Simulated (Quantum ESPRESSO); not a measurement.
# CuS2 (Villamaninite): parallel and opposed starts, part 2 of 2

Aim: find out which collinear order of CuS2 (Villamaninite) costs least.

Quantum ESPRESSO 7.5; PBEsol; plane waves with GBRV 1.5 PBEsol potentials, no spin-orbit coupling.

So far: The starting structure; Start 1: ferro ++++.

## Step 3: Run 2 (antiferro ++−−)

Input file pw.in:

```
&CONTROL
  calculation = 'scf'
  prefix = 'pwscf'
  outdir = './tmp'
  pseudo_dir = './pseudo'
  disk_io = 'nowf'
/
&SYSTEM
  ibrav = 0
  nat = 12
  ntyp = 3
  ecutwfc = 40
  ecutrho = 280
  nbnd = 79
  occupations = 'smearing'
  smearing = 'fd'
  degauss = 0.00367493
  nspin = 2
  starting_magnetization(1) = 0.0526
  starting_magnetization(2) = -0.0526
  starting_magnetization(3) = 0
/
&ELECTRONS
  conv_thr = 2.4d-08
  electron_maxstep = 150
  mixing_beta = 0.3
/
ATOMIC_SPECIES
Cu1    63.5460 cu_pbesol_v1.2.uspp.F.UPF
Cu2    63.5460 cu_pbesol_v1.2.uspp.F.UPF
S      32.0600 s_pbesol_v1.4.uspp.F.UPF
CELL_PARAMETERS angstrom
   5.7891000000    0.0000000000    0.0000000000
   0.0000000000    5.7891000000    0.0000000000
   0.0000000000    0.0000000000    5.7891000000
ATOMIC_POSITIONS crystal
Cu1     0.0000000000    0.0000000000    0.0000000000
Cu1     0.5000000000    0.0000000000    0.5000000000
Cu2     0.5000000000    0.5000000000    0.0000000000
Cu2     0.0000000000    0.5000000000    0.5000000000
S       0.3987800000    0.3987800000    0.3987800000
S       0.1012200000    0.6012200000    0.8987800000
S       0.8987800000    0.1012200000    0.6012200000
S       0.6012200000    0.8987800000    0.1012200000
S       0.6012200000    0.6012200000    0.6012200000
S       0.8987800000    0.3987800000    0.1012200000
S       0.1012200000    0.8987800000    0.3987800000
S       0.3987800000    0.1012200000    0.8987800000
K_POINTS automatic
4 4 4 0 0 0
```

Started as:

```sh
$ OMP_NUM_THREADS=1 mpirun -n 4 pw.x -nk 4 -in pw.in > pw.out
```

The log of the run:

```text
[banner, memory and clock lines left out]
Program PWSCF v.7.5 starts

     Message from routine setup:
     using ibrav=0 with symmetry is DISCOURAGED, use correct ibrav instead

     bravais-lattice index     =            0
     lattice parameter (alat)  =      10.9398  a.u.
     unit-cell volume          =    1309.2716 (a.u.)^3
     number of atoms/cell      =           12
     number of atomic types    =            3
     number of electrons       =       124.00
     number of Kohn-Sham states=           79
     kinetic-energy cutoff     =      40.0000  Ry
     charge density cutoff     =     280.0000  Ry
     scf convergence threshold =      2.4E-08
     mixing beta               =       0.3000
     number of iterations used =            8  plain     mixing
     Exchange-correlation= SLA  PW   PSX  PSC
                           (   1   4  10   8   0   0   0)

     celldm(1)=  10.939814  celldm(2)=   0.000000  celldm(3)=   0.000000
     celldm(4)=   0.000000  celldm(5)=   0.000000  celldm(6)=   0.000000

     crystal axes: (cart. coord. in units of alat)
               a(1) = (   1.000000   0.000000   0.000000 )
               a(2) = (   0.000000   1.000000   0.000000 )
               a(3) = (   0.000000   0.000000   1.000000 )

     reciprocal axes: (cart. coord. in units 2 pi/alat)
               b(1) = (  1.000000  0.000000  0.000000 )
               b(2) = (  0.000000  1.000000  0.000000 )
               b(3) = (  0.000000  0.000000  1.000000 )

     PseudoPot. # 1 for Cu read from file:
     cu_pbesol_v1.2.uspp.F.UPF
     Pseudo is Ultrasoft + core correction, Zval = 19.0

     PseudoPot. # 2 for Cu read from file:
     cu_pbesol_v1.2.uspp.F.UPF
     Pseudo is Ultrasoft + core correction, Zval = 19.0

     PseudoPot. # 3 for S  read from file:
     s_pbesol_v1.4.uspp.F.UPF
     Pseudo is Ultrasoft + core correction, Zval =  6.0

     atomic species   valence    mass     pseudopotential
     Cu1              19.00    63.54600     Cu( 1.00)
     Cu2              19.00    63.54600     Cu( 1.00)
     S                 6.00    32.06000     S ( 1.00)

     Starting magnetic structure
     atomic species   magnetization
     Cu1             0.053
     Cu2            -0.053
     S               0.000

      4 Sym. Ops., with inversion, found ( 2 have fractional translation)

   Cartesian axes

     site n.     atom                  positions (alat units)
         1        Cu1    tau(   1) = (   0.0000000   0.0000000   0.0000000  )
         2        Cu1    tau(   2) = (   0.5000000   0.0000000   0.5000000  )
         3        Cu2    tau(   3) = (   0.5000000   0.5000000   0.0000000  )
         4        Cu2    tau(   4) = (   0.0000000   0.5000000   0.5000000  )
         5        S      tau(   5) = (   0.3987800   0.3987800   0.3987800  )
         6        S      tau(   6) = (   0.1012200   0.6012200   0.8987800  )
         7        S      tau(   7) = (   0.8987800   0.1012200   0.6012200  )
         8        S      tau(   8) = (   0.6012200   0.8987800   0.1012200  )
         9        S      tau(   9) = (   0.6012200   0.6012200   0.6012200  )
        10        S      tau(  10) = (   0.8987800   0.3987800   0.1012200  )
        11        S      tau(  11) = (   0.1012200   0.8987800   0.3987800  )
        12        S      tau(  12) = (   0.3987800   0.1012200   0.8987800  )

     number of k points=    30  Fermi-Dirac smearing, width (Ry)=  0.0037
                       cart. coord. in units 2pi/alat
        k(    1) = (   0.0000000   0.0000000   0.0000000), wk =   0.0156250
        k(    2) = (   0.0000000   0.0000000   0.2500000), wk =   0.0312500
        k(    3) = (   0.0000000   0.0000000  -0.5000000), wk =   0.0156250
        k(    4) = (   0.0000000   0.2500000   0.2500000), wk =   0.0625000
        k(    5) = (   0.0000000   0.2500000  -0.5000000), wk =   0.0312500
        [... 25 further k-points ...]

     Dense  grid:   103383 G-vectors     FFT dimensions: (  60,  60,  60)

     Smooth grid:    44713 G-vectors     FFT dimensions: (  48,  45,  48)

     Generating pointlists ...
     new r_m :   0.1748 (alat units)  1.9120 (a.u.) for type    1
     new r_m :   0.1748 (alat units)  1.9120 (a.u.) for type    2
     new r_m :   0.1446 (alat units)  1.5823 (a.u.) for type    3

     Initial potential from superposition of free atoms

     starting charge     119.9997, renormalised to     124.0000
     Starting wfcs are   84 randomized atomic wfcs

     Self-consistent Calculation

     iteration #  1     ecut=    40.00 Ry     beta= 0.30
     Davidson diagonalization with overlap
     ethr =  1.00E-02,  avg # of iterations =  5.3

     total energy              =   -1805.49579096 Ry
     estimated scf accuracy    <       2.66328602 Ry

     total magnetization       =     0.00 Bohr mag/cell
     absolute magnetization    =     2.13 Bohr mag/cell

     iteration #  2     ecut=    40.00 Ry     beta= 0.30
     Davidson diagonalization with overlap
     ethr =  2.15E-03,  avg # of iterations =  3.0

     total energy              =   -1806.16389814 Ry
     estimated scf accuracy    <       1.30436796 Ry

     total magnetization       =    -0.00 Bohr mag/cell
     absolute magnetization    =     0.48 Bohr mag/cell

     [... further iterations left out ...]

     iteration # 20     ecut=    40.00 Ry     beta= 0.30
     Davidson diagonalization with overlap
     ethr =  2.40E-10,  avg # of iterations =  3.9

     total energy              =   -1806.27833414 Ry
     estimated scf accuracy    <       0.00000006 Ry

     total magnetization       =    -0.00 Bohr mag/cell
     absolute magnetization    =     0.00 Bohr mag/cell

     iteration # 21     ecut=    40.00 Ry     beta= 0.30
     Davidson diagonalization with overlap
     ethr =  4.97E-11,  avg # of iterations =  2.0

     Magnetic moment per site  (integrated on atomic sphere of radius R)
     atom   1 (R=0.175)  charge= 17.5124  magn= -0.0000
     atom   2 (R=0.175)  charge= 17.5124  magn= -0.0000
     atom   3 (R=0.175)  charge= 17.5124  magn= -0.0000
     atom   4 (R=0.175)  charge= 17.5124  magn= -0.0000
     atom   5 (R=0.145)  charge=  2.9496  magn= -0.0000
     atom   6 (R=0.145)  charge=  2.9496  magn= -0.0000
     atom   7 (R=0.145)  charge=  2.9496  magn= -0.0000
     atom   8 (R=0.145)  charge=  2.9496  magn= -0.0000
     atom   9 (R=0.145)  charge=  2.9496  magn= -0.0000
     atom  10 (R=0.145)  charge=  2.9496  magn= -0.0000
     atom  11 (R=0.145)  charge=  2.9496  magn= -0.0000
     atom  12 (R=0.145)  charge=  2.9496  magn= -0.0000

     End of self-consistent calculation

     [... lines left out ...]
     the Fermi energy is     9.5063 ev

!    total energy              =   -1806.27833415 Ry
     estimated scf accuracy    <          2.9E-09 Ry
     smearing contrib. (-TS)   =      -0.00323191 Ry
     internal energy E=F+TS    =   -1806.27510224 Ry

     The total energy is F=E-TS. E is the sum of the following terms:
     one-electron contribution =   -1486.93579930 Ry
     hartree contribution      =     799.36929619 Ry
     xc contribution           =    -220.39760465 Ry
     ewald contribution        =    -898.31099448 Ry

     total magnetization       =    -0.00 Bohr mag/cell
     absolute magnetization    =     0.00 Bohr mag/cell

     convergence has been achieved in  21 iterations
```

It took 6.3 min on 4 MPI ranks of Arm Neoverse V1, shared host; peak memory 1.2 GiB; 25 min of CPU time.

The spin moment in the atom's sphere vanishes on all atoms.

Read from the output:

```yaml
smearing_term_ts: 0.04397 eV
magnetization: 0 μB
absolute_magnetization: 0 μB
final_state: non-magnetic
```

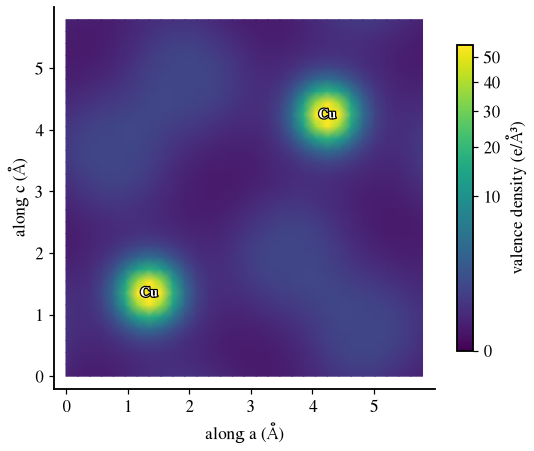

Valence density in the ac plane at fractional y = 0.000, with atoms of Cu within 0.2 Å of it. It is the smooth field of the valence electrons, not physical close to the nuclei. The map starts off the cell's origin, so that atoms lie inside it. The colour scale is stretched toward low values.

## Step 4: Run 3 (ferri +++−)

pw.in, as its differences from that of step 3:

```diff
@@ -13,3 +13,3 @@
   ecutrho = 280
-  nbnd = 79
+  nbnd = 80
   occupations = 'smearing'
@@ -38,3 +38,3 @@
 Cu1     0.5000000000    0.0000000000    0.5000000000
-Cu2     0.5000000000    0.5000000000    0.0000000000
+Cu1     0.5000000000    0.5000000000    0.0000000000
 Cu2     0.0000000000    0.5000000000    0.5000000000
```

The log of the run:

```text
     [... lines left out ...]
Program PWSCF v.7.5 starts
     [... lines left out ...]
     number of atoms/cell      =           12
     [... lines left out ...]
     number of electrons       =       124.00
     number of Kohn-Sham states=           80
     kinetic-energy cutoff     =      40.0000  Ry
     charge density cutoff     =     280.0000  Ry
     scf convergence threshold =      2.4E-08
     [... lines left out ...]
      6 Sym. Ops., with inversion, found ( 4 have fractional translation)
     [... lines left out ...]
     number of k points=    14  Fermi-Dirac smearing, width (Ry)=  0.0037
     [... lines left out ...]
     iteration # 18     ecut=    40.00 Ry     beta= 0.30
     [... lines left out ...]
     Magnetic moment per site  (integrated on atomic sphere of radius R)
     atom   1 (R=0.175)  charge= 17.5124  magn=  0.0000
     atom   2 (R=0.175)  charge= 17.5124  magn=  0.0000
     atom   3 (R=0.175)  charge= 17.5124  magn=  0.0000
     atom   4 (R=0.175)  charge= 17.5124  magn= -0.0000
     atom   5 (R=0.145)  charge=  2.9496  magn=  0.0000
     atom   6 (R=0.145)  charge=  2.9496  magn=  0.0000
     atom   7 (R=0.145)  charge=  2.9496  magn=  0.0000
     atom   8 (R=0.145)  charge=  2.9496  magn=  0.0000
     atom   9 (R=0.145)  charge=  2.9496  magn=  0.0000
     atom  10 (R=0.145)  charge=  2.9496  magn=  0.0000
     atom  11 (R=0.145)  charge=  2.9496  magn=  0.0000
     atom  12 (R=0.145)  charge=  2.9496  magn=  0.0000
     [... lines left out ...]
     the Fermi energy is     9.5064 ev
!    total energy              =   -1806.27833414 Ry
     estimated scf accuracy    <       0.00000002 Ry
     smearing contrib. (-TS)   =      -0.00323193 Ry
     [... lines left out ...]
     total magnetization       =     0.00 Bohr mag/cell
     absolute magnetization    =     0.00 Bohr mag/cell
     convergence has been achieved in  18 iterations
```

Elapsed: 3.1 min, on 4 MPI ranks; peak memory 1 GiB.

The spin moment in the atom's sphere vanishes on all atoms.

This step gave:

| Item | Value |
| --- | --- |
| smearing term TS | 0.04397 eV |
| magnetization | 0 μB |
| absolute magnetization | 0 μB |
| final state | non-magnetic |

## Step 5: The states side by side

An order is kept where moments of 0.15 μB or more survive with the typed signs; meshes match where a doubled cell samples the same k points as the first cell.

Orders:

```
         start   final state  typed order kept  energy over the lowest (meV a seeded atom)  largest site moment (μB)  net moment (μB a cell of the first run)  mesh matched  CPU time (s)
    ferro ++++  non-magnetic                no                                           0                         0                                        0           yes         748.6
antiferro ++--  non-magnetic                no                                           0                         0                                        0           yes          1518
    ferri +++-  non-magnetic                no                                           0                         0                                        0           yes         738.9
```

## Step 6: Outcome

```
lowest state found  : non-magnetic (from ferro ++++, antiferro ++-- and ferri +++-)
largest site moment : 0 μB
```

In words: The lowest state carries no moment, and no start kept one. Only these 3 starts were compared; other wavevectors, canted and longer-period orders were not. No Hubbard term acts here. In such compounds local and semilocal functionals without one often delocalise the d electrons, and can shrink or lose moments and miss the size, sign and order of the couplings.

[Logs and program files are shortened in this print: banners, set-up blocks, solver, clock and traceback lines can be left out without a mark of their own.]

[Logs are printed without paths, hosts, clocks, repeated set-up lines and the standing remarks that a program may print on its own settings, such as how far it seeks lower states.]

[Hosts, paths, dates, database ids (printed as entryN), source tags and the programs' standing remarks are cut or masked in the printed files.]

[Where a cell is said to come from a database of computed structures, the database is the Materials Project.]
